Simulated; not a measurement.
# The crystal structure of HfS

HfS (space group P6̄m2, No. 187); a = 3.335 Å and c = 3.378 Å. Cell and atoms were relaxed with LDA.

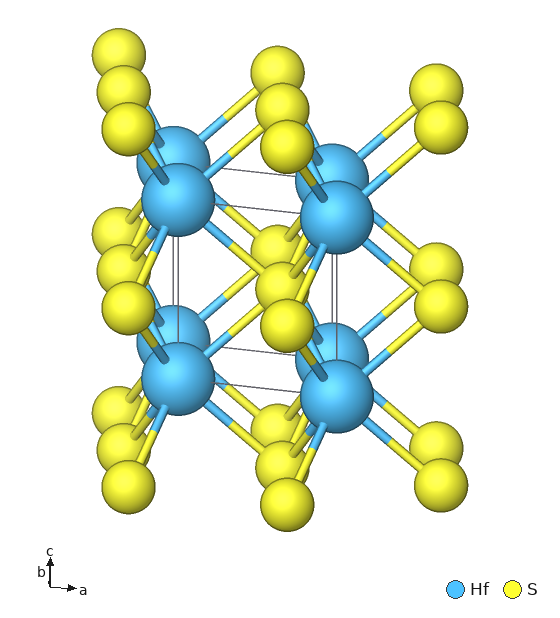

The frame is the conventional cell. Atoms beyond the cell are drawn where they complete the neighbours of those inside.

## Exercises

1. How many S atoms surround each Hf, and how are they arranged?
2. And seen from S: to which atoms is it bound?
3. Which formula do these two numbers give?

## Answers

1. Six S, at the corners of a trigonal prism, 2.56 Å away.
2. To six Hf.
3. Each Hf has 6 bonds to S and each S has 6 to Hf, so there is 6/6 = 1 S for each Hf: HfS.

Whether HfS takes this structure at room conditions isn't tested here.

Run time: 65 s on 1 thread of Arm Neoverse N1, shared host (cell relaxation, LDA, HfS, 2 atoms, k-mesh 13×13×11, cutoff 420 eV).
